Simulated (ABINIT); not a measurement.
# A GW chain in ABINIT: SnS2 (I-42d), part 2 of 3

Wanted: ground state, empty states, screening and self-energy for SnS2 (I-42d).

ABINIT 10.8.3; PBEsol and many-body steps on it, plane waves. Known limits of the many-body steps: not at the basis limit; no spin-orbit coupling; coarse k mesh.

So far. Step 2 (Ground state): The gap is direct, at Γ.

## 3. Bands along the symmetry lines

Level of this step: DFT, PBEsol, plane waves, norm-conserving pseudopotentials (ABINIT).

Levels along a band path, at the cheap level, show where the edges lie and whether the meshes to come will hold them.

File run.abi:

```
acell 3*1.0 Angstrom
rprim 
  -2.963248524800 2.963248524800 4.911119357700
  2.963248524800 -2.963248524800 4.911119357700
  2.963248524800 2.963248524800 -4.911119357700
ntypat 2
znucl 50 16
natom 6
typat 1 1 2 2 2 2
xred 
  0.750000000000 0.250000000000 0.500000000000
  0.000000000000 0.000000000000 0.000000000000
  0.875000000000 0.880262000000 0.505262000000
  0.119738000000 0.625000000000 0.994738000000
  0.375000000000 0.369738000000 0.494738000000
  0.630262000000 0.125000000000 0.005262000000
pp_dirpath "pseudos"
pseudos "Sn.upf, S.upf"
ecut 38
iscf -2
irdden 1
kptopt 0
nkpt 40
kpt 
  0.00000000 0.00000000 0.00000000
  0.00000000 0.00000000 0.12500000
  0.00000000 0.00000000 0.25000000
  0.00000000 0.00000000 0.37500000
  0.00000000 0.00000000 0.50000000
  0.06250000 0.06250000 0.43750000
  0.12500000 0.12500000 0.37500000
  0.18750000 0.18750000 0.31250000
  0.25000000 0.25000000 0.25000000
  0.18750000 0.31250000 0.18750000
  0.12500000 0.37500000 0.12500000
  0.06250000 0.43750000 0.06250000
  0.00000000 0.50000000 0.00000000
  0.00000000 0.37500000 0.00000000
  0.00000000 0.25000000 0.00000000
  0.00000000 0.12500000 0.00000000
  0.00000000 0.00000000 0.00000000
  0.12500000 0.12500000 -0.12500000
  0.25000000 0.25000000 -0.25000000
  0.37500000 0.37500000 -0.37500000
  0.50000000 0.50000000 -0.50000000
  0.46025386 0.53974614 -0.46025386
  0.42050773 0.57949227 -0.42050773
  0.38076160 0.61923840 -0.38076160
  0.34101546 0.65898454 -0.34101546
  -0.34101546 0.34101546 0.34101546
  -0.25576160 0.25576160 0.25576160
  -0.17050773 0.17050773 0.17050773
  -0.08525386 0.08525386 0.08525386
  0.00000000 0.00000000 0.00000000
  -0.00000000 0.00000000 0.50000000
  -0.04550773 0.04550773 0.50000000
  -0.09101547 0.09101547 0.50000000
  -0.13652320 0.13652320 0.50000000
  -0.18203093 0.18203093 0.50000000
  0.50000000 0.50000000 -0.18203093
  0.50000000 0.50000000 -0.26152320
  0.50000000 0.50000000 -0.34101547
  0.50000000 0.50000000 -0.42050773
  0.50000000 0.50000000 -0.50000000
istwfk *1
nband 46
nbdbuf 7
tolwfr 1e-07
nstep 50
prtwf 0
prtvol 0
indata_prefix "in"
outdata_prefix "out"
tmpdata_prefix "tmp"
```

Launch:

```
> OMP_NUM_THREADS=1 mpirun -n 4 abinit run.abi > log
```

Numbers of over 12 decimals in the logs are rounded to 6 here.

Log:

```text
.Version 10.8.3 of ABINIT. v10.8.2 released Aug 2026.

 Symmetries : space group I-4 2 d (#122); Bravais tI (body-center tetrag.)
[... echo of the input left out ...]
== DATASET  1 ==================================================================
-   mpi_nproc: 4, omp_nthreads: 1 (-1 if OMP is not activated)

--- !DatasetInfo
iteration_state: {dtset: 1, }
dimensions: {natom: 6, nkpt: 40, mband: 46, nsppol: 1, nspinor: 1, nspden: 1, mpw: 13070, }
cutoff_energies: {ecut:  38.0, pawecutdg:  -1.0, }
electrons: {nelect:   6.80000000E+01, charge:   0.00000000E+00, occopt:   1.00000000E+00, tsmear:   1.00000000E-02, }

 Real(R)+Recip(G) space primitive vectors, cartesian coordinates (Bohr,Bohr^-1):
 R(1)= -5.5997282  5.5997282  9.2806706  G(1)=  0.0000000  0.0892900  0.0538754
 R(2)=  5.5997282 -5.5997282  9.2806706  G(2)=  0.0892900  0.0000000  0.0538754
 R(3)=  5.5997282  5.5997282 -9.2806706  G(3)=  0.0892900  0.0892900  0.0000000
 Unit cell volume ucvol=  1.1640543E+03 bohr^3
 Angles (23,13,12)=  1.25356509E+02  1.25356509E+02  8.09483622E+01 degrees

 getcut: wavevector=  0.0000  0.0000  0.0000  ngfft=  72  72  72
         ecut(hartree)=     38.000   => boxcut(ratio)=   2.12681

--- Pseudopotential description ------------------------------------------------
- Sn Generated using ONCVPSP code by D. R. Hamann
- 50.00000  22.00000  180301                  znucl, zion, pspdat
12 -116133 2 -1 1628                          pspcod,pspxc,lmax,lloc,mmax
     nproj     2     2     2
  pspatm : epsatm=   27.40034533
         --- l  ekb(1:nproj) -->
             0    9.713037   -0.634809
             1    4.010174   -0.276233
             2   -2.400688   -0.611864
 pspatm: atomic psp has been read  and splines computed

- S Generated using ONCVPSP code by D. R. Hamann
- 16.00000   6.00000  180301                  znucl, zion, pspdat
12 -116133 2 -1 1146                          pspcod,pspxc,lmax,lloc,mmax
     nproj     2     2     2
  pspatm : epsatm=    8.71840686
         --- l  ekb(1:nproj) -->
[...]
pspatm: atomic psp has been read  and splines computed

--------------------------------------------------------------------------------

================================================================================
 prteigrs : about to open file out_EIG
 Non-SCF case, kpt    1 (  0.00000  0.00000  0.00000), residuals and eigenvalues=
  3.57E-08  7.97E-08  3.47E-08  1.10E-08  2.48E-08  7.72E-08  1.96E-08  4.77E-08
  4.74E-08  6.11E-08  7.49E-08  6.73E-08  2.53E-08  5.76E-08  9.83E-08  4.56E-08
  2.68E-08  8.58E-08  7.13E-08  5.78E-08  8.88E-08  7.61E-08  7.81E-08  4.53E-08
[...]
7.95E-08  8.35E-08  4.35E-07  8.64E-07  2.83E-05  7.82E-06
 -4.6494E+00 -4.6494E+00 -3.0262E+00 -3.0262E+00 -3.0257E+00 -3.0257E+00
 -3.0257E+00 -3.0257E+00 -6.8779E-01 -6.8683E-01 -6.8683E-01 -6.8588E-01
[...]
3.6357E-01  3.8387E-01  3.9447E-01  3.9997E-01
[...]
Non-SCF case, kpt   39 (  0.50000  0.50000 -0.42051), residuals and eigenvalues=
[...]
Non-SCF case, kpt   40 (  0.50000  0.50000 -0.50000), residuals and eigenvalues=
[...]
--- !ResultsGS
iteration_state: {dtset: 1, }
comment   : Summary of ground state results
lattice_vectors:
- [ -5.5997282,   5.5997282,   9.2806706, ]
- [  5.5997282,  -5.5997282,   9.2806706, ]
- [  5.5997282,   5.5997282,  -9.2806706, ]
lattice_lengths: [  12.20019,   12.20019,   12.20019, ]
lattice_angles: [125.357, 125.357,  80.948, ] # degrees, (23, 13, 12)
lattice_volume:   1.1640543E+03
convergence: {deltae:  0.000E+00, res2:  0.000E+00, residm:  9.986E-08, diffor:  0.000E+00, }
etotal    :  -4.86972719E+02
entropy   :   0.00000000E+00
fermie    :   8.46196912E-02
cartesian_stress_tensor: null
pressure_GPa: null
xred      :
- [  7.5000E-01,   2.5000E-01,   5.0000E-01, Sn]
- [  0.0000E+00,   0.0000E+00,   0.0000E+00, Sn]
- [  8.7500E-01,   8.8026E-01,   5.0526E-01,  S]
- [  1.1974E-01,   6.2500E-01,   9.9474E-01,  S]
- [  3.7500E-01,   3.6974E-01,   4.9474E-01,  S]
- [  6.3026E-01,   1.2500E-01,   5.2620E-03,  S]
cartesian_forces: null
force_length_stats: {min: null, max: null, mean: null, }

 Integrated electronic density in atomic spheres:
 ------------------------------------------------
 Atom  Sphere_radius  Integrated_density
[...]
================================================================================

 ----iterations are completed or convergence reached----

 Mean square residual over all n,k,spin=   50.045E-09; max=  99.856E-09
 reduced coordinates (array xred) for    6 atoms
[...]
0.375000000000      0.369738000000      0.494738000000
       0.630262000000      0.125000000000      0.005262000000

 cartesian coordinates (angstrom) at end:
[...]
5      1.450439     1.481624     1.227780
    6     -1.481624     1.512809     3.683340
 length scales=  1.889726125908  1.889726125908  1.889726125908 bohr
              =  1.000000000000  1.000000000000  1.000000000000 angstroms
 prteigrs : about to open file out_EIG
 Eigenvalues (hartree) for nkpt=  40  k points:
 kpt#   1, nband= 46, wtk=  1.00000, kpt=  0.0000  0.0000  0.0000 (reduced coord)
[...]
kpt#   2, nband= 46, wtk=  1.00000, kpt=  0.0000  0.0000  0.1250 (reduced coord)
[...]
kpt#   3, nband= 46, wtk=  1.00000, kpt=  0.0000  0.0000  0.2500 (reduced coord)
[...]
kpt#  39, nband= 46, wtk=  1.00000, kpt=  0.5000  0.5000 -0.4205 (reduced coord)
[...]
0.34451    0.34451    0.35604    0.35606    0.41107    0.41294
 kpt#  40, nband= 46, wtk=  1.00000, kpt=  0.5000  0.5000 -0.5000 (reduced coord)
[...]
-0.02912   -0.02912    0.01601    0.01601    0.02323    0.02323    0.03177    0.03177
   0.07125    0.07125    0.18101    0.18101    0.20772    0.20772    0.25568    0.25568
   0.34470    0.34470    0.35769    0.35771    0.42102    0.42569

== END DATASET(S) ==============================================================
================================================================================

 -outvars: echo values of variables after computation  --------
            nband          46
             nkpt          40
          spgroup         122
 [... the other variables as echoed above ...]

 Calculation completed.
```

Run time: 2.4 min. Hardware: 4 MPI ranks of Arm Neoverse V1, shared host; peak memory 0.76 GiB; 9.4 min of CPU time.

This step gave:

```yaml
gap: 1.853 eV
k_of_the_valence_top: 0, 0, 0
k_of_the_conduction_bottom: 0, 0, 0
least_direct_gap: 1.853 eV
```

The gap is 1.853 eV, as in the run before at this level.

The electronic bands at the labelled points (eV, zero at the top of the highest filled band):

```csv
point,band 31,band 32,band 33,band 34,band 35,band 36,band 37,band 38
Γ,-1.38,-0.26,-0.26,0.00,1.85,3.02,3.25,5.17
X,-0.63,-0.63,-0.17,-0.17,2.48,2.48,4.50,4.50
P,-0.49,-0.49,-0.40,-0.40,2.56,2.56,4.47,4.47
N,-0.85,-0.72,-0.46,-0.22,2.79,3.02,4.40,4.57
Γ,-1.38,-0.26,-0.26,0.00,1.85,3.02,3.25,5.17
M,-1.44,-1.44,-0.36,-0.36,2.62,2.62,3.35,3.35
S,-1.17,-0.63,-0.60,-0.12,2.67,2.96,3.56,4.23
jump to S0,-1.17,-0.63,-0.60,-0.12,2.67,2.96,3.56,4.23
Γ,-1.38,-0.26,-0.26,0.00,1.85,3.02,3.25,5.17
jump to X,-0.63,-0.63,-0.17,-0.17,2.48,2.48,4.50,4.50
R,-0.74,-0.74,-0.27,-0.27,2.66,2.66,4.41,4.41
jump to G,-0.74,-0.74,-0.27,-0.27,2.66,2.66,4.41,4.41
M,-1.44,-1.44,-0.36,-0.36,2.62,2.62,3.35,3.35
```

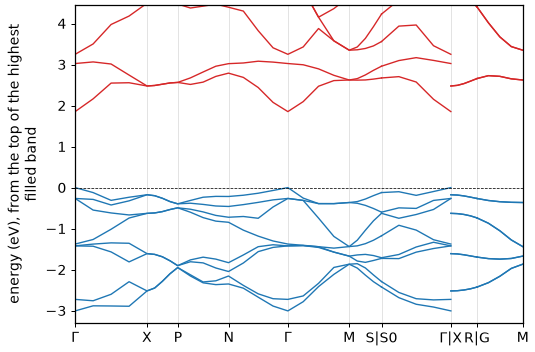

Electronic bands along the path; lines of filled and empty bands in two colours.

## 4. Empty states on the mesh, 2×2×2 mesh, 715 bands

The sums over transitions need many empty states on a uniform mesh; this step solves for them.

File run.abi:

```
acell 3*1.0 Angstrom
rprim 
  -2.963248524800 2.963248524800 4.911119357700
  2.963248524800 -2.963248524800 4.911119357700
  2.963248524800 2.963248524800 -4.911119357700
ntypat 2
znucl 50 16
natom 6
typat 1 1 2 2 2 2
xred 
  0.750000000000 0.250000000000 0.500000000000
  0.000000000000 0.000000000000 0.000000000000
  0.875000000000 0.880262000000 0.505262000000
  0.119738000000 0.625000000000 0.994738000000
  0.375000000000 0.369738000000 0.494738000000
  0.630262000000 0.125000000000 0.005262000000
pp_dirpath "pseudos"
pseudos "Sn.upf, S.upf"
ecut 38
ngkpt 2 2 2
nshiftk 1
shiftk 0 0 0
kptopt 1
chksymbreak 0
iscf -2
irdden 1
istwfk *1
nband 715
nbdbuf 64
tolwfr 1e-09
nstep 60
prtvol 0
indata_prefix "in"
outdata_prefix "out"
tmpdata_prefix "tmp"
```

Log:

```text
.Version 10.8.3 of ABINIT. v10.8.2 released Aug 2026.

 Symmetries : space group I-4 2 d (#122); Bravais tI (body-center tetrag.)
[... echo of the input left out ...]
== DATASET  1 ==================================================================
-   mpi_nproc: 4, omp_nthreads: 1 (-1 if OMP is not activated)

--- !DatasetInfo
iteration_state: {dtset: 1, }
dimensions: {natom: 6, nkpt: 4, mband: 715, nsppol: 1, nspinor: 1, nspden: 1, mpw: 13036, }
cutoff_energies: {ecut:  38.0, pawecutdg:  -1.0, }
electrons: {nelect:   6.80000000E+01, charge:   0.00000000E+00, occopt:   1.00000000E+00, tsmear:   1.00000000E-02, }

 Real(R)+Recip(G) space primitive vectors, cartesian coordinates (Bohr,Bohr^-1):
 R(1)= -5.5997282  5.5997282  9.2806706  G(1)=  0.0000000  0.0892900  0.0538754
 R(2)=  5.5997282 -5.5997282  9.2806706  G(2)=  0.0892900  0.0000000  0.0538754
 R(3)=  5.5997282  5.5997282 -9.2806706  G(3)=  0.0892900  0.0892900  0.0000000
 Unit cell volume ucvol=  1.1640543E+03 bohr^3
 Angles (23,13,12)=  1.25356509E+02  1.25356509E+02  8.09483622E+01 degrees

 getcut: wavevector=  0.0000  0.0000  0.0000  ngfft=  72  72  72
         ecut(hartree)=     38.000   => boxcut(ratio)=   2.12681

--- Pseudopotential description ------------------------------------------------
- Sn Generated using ONCVPSP code by D. R. Hamann
- 50.00000  22.00000  180301                  znucl, zion, pspdat
12 -116133 2 -1 1628                          pspcod,pspxc,lmax,lloc,mmax
     nproj     2     2     2
  pspatm : epsatm=   27.40034533
         --- l  ekb(1:nproj) -->
             0    9.713037   -0.634809
             1    4.010174   -0.276233
             2   -2.400688   -0.611864
 pspatm: atomic psp has been read  and splines computed

- S Generated using ONCVPSP code by D. R. Hamann
- 16.00000   6.00000  180301                  znucl, zion, pspdat
12 -116133 2 -1 1146                          pspcod,pspxc,lmax,lloc,mmax
     nproj     2     2     2
  pspatm : epsatm=    8.71840686
         --- l  ekb(1:nproj) -->
[...]
pspatm: atomic psp has been read  and splines computed

--------------------------------------------------------------------------------

================================================================================
 prteigrs : about to open file out_EIG
 Non-SCF case, kpt    1 (  0.00000  0.00000  0.00000), residuals and eigenvalues=
  2.21E-10  2.00E-10  2.02E-10  1.63E-10  2.44E-10  2.22E-10  1.95E-10  2.37E-10
  3.31E-10  2.23E-10  3.01E-10  2.91E-10  3.37E-10  4.26E-10  3.49E-10  2.21E-10
  2.80E-10  2.43E-10  8.55E-11  6.65E-11  1.04E-10  9.23E-11  5.63E-11  5.78E-11
[...]
-4.6494E+00 -4.6494E+00 -3.0262E+00 -3.0262E+00 -3.0257E+00 -3.0257E+00
 -3.0257E+00 -3.0257E+00 -6.8779E-01 -6.8683E-01 -6.8683E-01 -6.8588E-01
 -6.8472E-01 -6.8472E-01 -6.8322E-01 -6.8300E-01 -6.8237E-01 -6.8231E-01
[...]
5.0999E+00  5.1164E+00  5.1169E+00  5.1182E+00  5.1196E+00  5.1225E+00
  5.1255E+00  5.1262E+00  5.1339E+00  5.1440E+00  5.1519E+00  5.1558E+00
  5.1643E+00
 prteigrs : prtvol=0 or 1, do not print more k-points.

--- !ResultsGS
iteration_state: {dtset: 1, }
comment   : Summary of ground state results
lattice_vectors:
- [ -5.5997282,   5.5997282,   9.2806706, ]
- [  5.5997282,  -5.5997282,   9.2806706, ]
- [  5.5997282,   5.5997282,  -9.2806706, ]
lattice_lengths: [  12.20019,   12.20019,   12.20019, ]
lattice_angles: [125.357, 125.357,  80.948, ] # degrees, (23, 13, 12)
lattice_volume:   1.1640543E+03
convergence: {deltae:  0.000E+00, res2:  0.000E+00, residm:  9.969E-10, diffor:  0.000E+00, }
etotal    :  -4.86972719E+02
entropy   :   0.00000000E+00
fermie    :   8.46196912E-02
cartesian_stress_tensor: null
pressure_GPa: null
xred      :
- [  7.5000E-01,   2.5000E-01,   5.0000E-01, Sn]
- [  0.0000E+00,   0.0000E+00,   0.0000E+00, Sn]
- [  8.7500E-01,   8.8026E-01,   5.0526E-01,  S]
- [  1.1974E-01,   6.2500E-01,   9.9474E-01,  S]
- [  3.7500E-01,   3.6974E-01,   4.9474E-01,  S]
- [  6.3026E-01,   1.2500E-01,   5.2620E-03,  S]
cartesian_forces: null
force_length_stats: {min: null, max: null, mean: null, }

 Integrated electronic density in atomic spheres:
 ------------------------------------------------
 Atom  Sphere_radius  Integrated_density
[...]
================================================================================

 ----iterations are completed or convergence reached----

 Mean square residual over all n,k,spin=   26.962E-11; max=  99.686E-11
 reduced coordinates (array xred) for    6 atoms
[...]
0.630262000000      0.125000000000      0.005262000000

 cartesian coordinates (angstrom) at end:
    1      0.000000     2.963249     2.455560
    2      0.000000     0.000000     0.000000
    3      1.512809     1.481624     6.138899
    4      4.444873     1.450439    -1.227780
    5      1.450439     1.481624     1.227780
    6     -1.481624     1.512809     3.683340
 length scales=  1.889726125908  1.889726125908  1.889726125908 bohr
              =  1.000000000000  1.000000000000  1.000000000000 angstroms
 prteigrs : about to open file out_EIG
 Eigenvalues (hartree) for nkpt=   4  k points:
 kpt#   1, nband=715, wtk=  0.12500, kpt=  0.0000  0.0000  0.0000 (reduced coord)
[...]
5.06203    5.06207    5.08090    5.08100    5.09676    5.09936    5.09994    5.11644
   5.11689    5.11822    5.11964    5.12249    5.12547    5.12620    5.13387    5.14404
   5.15186    5.15581    5.16435
 prteigrs : prtvol=0 or 1, do not print more k-points.

== END DATASET(S) ==============================================================
================================================================================

 -outvars: echo values of variables after computation  --------
            nband         715
             nkpt           4
          spgroup         122
 [... the other variables as echoed above ...]

 Calculation completed.
```

Elapsed: 20 min, on 4 MPI ranks; peak memory 1.4 GiB.

Numbers from this step:

| Property | Result |
| --- | --- |
| gap | 1.853 eV |
| k of the valence top | 0, 0, 0 |
| k of the conduction bottom | 0, 0, 0 |
| least direct gap | 1.853 eV |
| k points computed | 4 |
| lowest point of the top converged band, above the valence top | 127.2130 eV |

On this mesh the gap is 1.853 eV.

## 5. Screening, 2×2×2 mesh, 459 bands, screening to 157 eV

The RPA dielectric matrix is built and inverted for each q.

This step: RPA screening on PBEsol, plane waves, norm-conserving pseudopotentials.

Changes to run.abi since step 4:

```diff
@@ -24,10 +24,11 @@
 chksymbreak 0
-iscf -2
-irdden 1
 istwfk *1
-nband 715
-nbdbuf 64
-tolwfr 1e-09
-nstep 60
-prtvol 0
+occopt 1
+irdwfk 1
+optdriver 3
+nband 459
+ecuteps 5.77
+inclvkb 2
+awtr 1
+symchi 1
 indata_prefix "in"
```

Log:

```text
.Version 10.8.3 of ABINIT. v10.8.2 released Aug 2026.

 Symmetries : space group I-4 2 d (#122); Bravais tI (body-center tetrag.)
[... echo of the input left out ...]
== DATASET  1 ==================================================================
-   mpi_nproc: 4, omp_nthreads: 1 (-1 if OMP is not activated)

--- !DatasetInfo
iteration_state: {dtset: 1, }
dimensions: {natom: 6, nkpt: 4, mband: 459, nsppol: 1, nspinor: 1, nspden: 1, mpw: 13036, }
cutoff_energies: {ecut:  38.0, pawecutdg:  -1.0, }
electrons: {nelect:   6.80000000E+01, charge:   0.00000000E+00, occopt:   1.00000000E+00, tsmear:   1.00000000E-02, }

 SCREENING: Calculation of the susceptibility and dielectric matrices

 Based on a program developped by R.W. Godby, V. Olevano, G. Onida, and L. Reining.
 Incorporated in ABINIT by V. Olevano, G.-M. Rignanese, and M. Torrent.
.Using double precision arithmetic ; gwpc =  8

[... cell and pseudopotentials left out ...]
--------------------------------------------------------------------------------

 ==== K-mesh for the wavefunctions ====
 Number of points in the irreducible wedge :     4
[... list of points left out ...]
 Together with  8 symmetry operations and time-reversal symmetry
 yields     8 points in the full Brillouin Zone.

 ==== Q-mesh for the screening function ====
 Number of points in the irreducible wedge :     4
[... list of points left out ...]
 Together with  8 symmetry operations and time-reversal symmetry
 yields     8 points in the full Brillouin Zone.

 setmesh: FFT mesh size selected  =    72x   72x   72
          total number of points  =       373248

 vcoul_init : cutoff-mode = AUXILIARY_FUNCTION
 q-points for optical limit:   1
     1)      0.000010    0.000020    0.000030

- screening: taking advantage of time-reversal symmetry
- Maximum band index for partially occupied states nbvw = 34
- Remaining bands to be divided among processors   nbcw = 425
- Number of bands treated by each node ~106

 Number of electrons calculated from density =   68.0000; Expected =   68.0000
 average of density, n =  0.058417
 r_s =    1.5988
 omega_plasma =   23.3144 [eV]

 calculating chi0 at frequencies [eV] :
  1    0.000000E+00    0.000000E+00
  2    0.000000E+00    2.331436E+01

--------------------------------------------------------------------------------
  q-point number  1        q = ( 0.000000, 0.000000, 0.000000) [r.l.u.]
--------------------------------------------------------------------------------
[... chi0 elements left out ...]
 For q-point:  0.000010 0.000020 0.000030
  dielectric constant =   6.0329
  dielectric constant without local fields =   7.8098

  Average fulfillment of the sum rule on Im[epsilon] for q-point    1 :     76.35  [%]
[... wings left out ...]
  q-point number  2        q = ( 0.500000, 0.000000, 0.000000) [r.l.u.]
--------------------------------------------------------------------------------
[... chi0 elements left out ...]
  Average fulfillment of the sum rule on Im[epsilon] for q-point    2 :     79.20  [%]

 [... 2 further q-points ...]
```

Elapsed: 13 min, on 4 MPI ranks; peak memory 14 GiB; 51 min of CPU time.

Numbers from this step:

* ε∞ with local fields, on this mesh, along the program's q direction: 6.033
* the same without local fields: 7.810
* plasma frequency: 23.31 eV
* plane waves in the screening matrix: 767

Local fields lower ε∞ by 23 %. On a Γ-centred mesh this coarse the value itself is usually too large, while a short band sum pulls it down.

[end of part 2 of 3]

[Paths, hosts, dates, memory and timing lines, banners, echoed tables and standing remarks are left out of the program output.]

[Logs are printed without paths, hosts, clocks, repeated set-up lines and the standing remarks that a program may print on its own settings, such as how far it seeks lower states.]

[Runs of the session that timed out or met a known fault of the program may be left out.]

[Hosts, paths, dates, database ids (printed as entryN), source tags and the programs' standing remarks are cut or masked in the printed files.]

[G0W0 gaps are taken among the corrected bands and points alone; a level outside them can change the order at an edge.]

[Where the unnamed code stands beside ABINIT at settings called matched, ABINIT's density can come from a denser mesh and the files from another edition; pairs whose starting gaps differed by over 0.03 eV were left out, so agreement reads better than it is.]
